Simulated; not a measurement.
# Run report: CH5FGa2, single-point calculation

System: CH5FGa2, multiplicity 9.
Method: UKS PBE0-d3bjatm/def2-TZVPP.

Some settings of this run were made unusual or wrong on purpose. The geometry comes from this level: PBE0-D4/def2-TZVP.

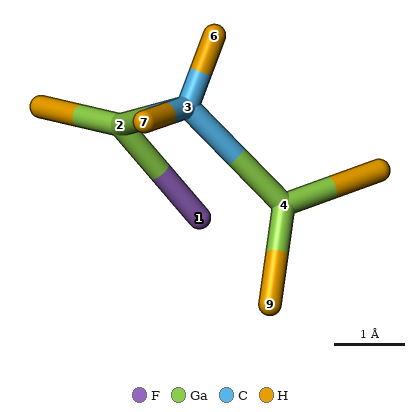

**Figure 1.** The structure (stick view, seen at a tilt; atoms are numbered from 1 in the order of the input). Sticks mark near contacts.

**The input**
```yaml
crystal:
  periodic: [false, false, false]
  atoms:
    - {symbol: F, position_ang: [-1.552736, 0.088296, -0.789882]}
    - {symbol: Ga, position_ang: [0.000355, 1.036506, -1.152867]}
    - {symbol: C, position_ang: [1.014836, 0.188784, 0.244839]}
    - {symbol: Ga, position_ang: [-0.531497, -0.966876, 0.836909]}
    - {symbol: H, position_ang: [-0.230427, 2.007195, -2.338541]}
    - {symbol: H, position_ang: [1.876822, -0.351684, -0.152610]}
    - {symbol: H, position_ang: [1.366517, 0.912111, 0.983928]}
    - {symbol: H, position_ang: [-0.576437, -2.440160, 0.297803]}
    - {symbol: H, position_ang: [-1.367444, -0.474162, 2.070411]}
basis:
  gaussian: {orbitals: def2-TZVPP}
magnetization: {spin_polarized: true, initial_magnetization: 8}
hamiltonian: {xc: {name: PBE0}, dispersion: d3bjatm}
```

Command:
```bash
dft run in.yaml --threads 4 --pin off --events-out ev --progress --plain --max-ram 10444MiB
```

**Output**
```
Functional definition: PBE0
  name "PBE0"
  cite "Adamo & Barone, J. Chem. Phys. 110, 6158 (1999) doi:10.1063/1.478522"
  cite "Perdew, Burke & Ernzerhof, Phys. Rev. Lett. 77, 3865 (1996) doi:10.1103/PhysRevLett.77.3865"
  parent pbe
  parameter a = 0.25
  parameter kappa = 0.804
  parameter beta = 0.06672455060314922
  exchange = (1 - a)*pbe_x(kappa = kappa, mu = beta*pi^2/3) + a*exact_x
  correlation = pbe_c(beta = beta)
1457 factors; their error is unknown
mean field evaluation 1: about -108541.3039 eV, gradient 4.3e1 eV
mean field evaluation 2: about -108499.3741 eV, gradient 8.9e1 eV
mean field evaluation 4: about -108550.3395 eV, gradient 1.2e1 eV
mean field evaluation 8: about -108551.1301 eV, gradient 1.1e0 eV
mean field evaluation 16: about -108551.1931 eV, gradient 7.4e-2 eV
mean field evaluation 32: about -108551.5768 eV, gradient 1.4e-4 eV
mean field evaluation 64: about -108550.8874 eV, gradient 2.6e0 eV
mean field -108551.57681080 eV, -3989.1968688956 hartree, gradient 6.3e-6 eV, S^2 20.013393; 7 other end points of the search recorded, 0 dependent functions left out
reference -108551.57685339 eV, -3989.1968704606 hartree; 45, 37 occupied and 183, 191 virtual orbitals, 1457 factors
Total energy: -108551.72553756 eV, -3989.2023345031 hartree
```

**Outcome**

```csv
quantity,value
outcome,converged
total energy,−108551.7255 eV
mean-field energy,−108551.5769 eV
dispersion energy,−0.1487 eV
⟨S²⟩,20.013
SCF solution under orbital rotations,stable
hardware,"4 threads of Arm Neoverse V1, 23 GiB of memory available, shared host"
wall time,23 s (CPU time 88 s)
peak memory,1 GiB
```

A setting was made wrong on purpose: spin. The run converged all the same; its numbers are those of the faulty input and shouldn't be used.
